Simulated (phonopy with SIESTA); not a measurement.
# Vibrational modes of Si

Si (space group P6₃/mmc, No. 194), a = 3.815 Å and c = 6.305 Å. The arrows show how the atoms move in two of the vibrations at the zone centre; half a period later all arrows turn round. Modes computed with LDA in SIESTA and phonopy from the forces in 2 × 2 × 2 supercells with displaced atoms (5 × 5 × 3 k-points for the unit cell).

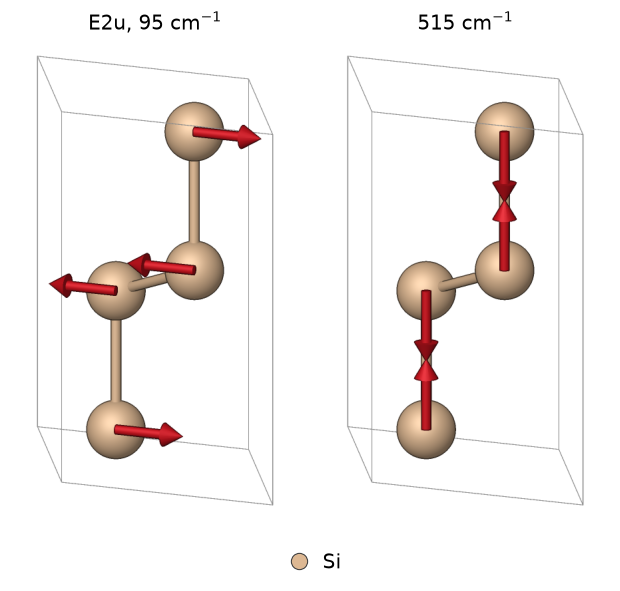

The E2u mode at 95 cm⁻¹ is twofold, so the motion can also point elsewhere. The mode at 515 cm⁻¹.

Si normally takes another structure (Fd3̄m).

The underlying crystal structure is not the ambient form of Si, or its cell was measured under non-ambient conditions.

The run (SIESTA, forces on displaced supercells, LDA, Si, 4 atoms in the unit cell, k-mesh 5×5×3, basis DZP, supercell 2×2×2) took 10 min on 4 threads of Arm Neoverse V1, shared host.
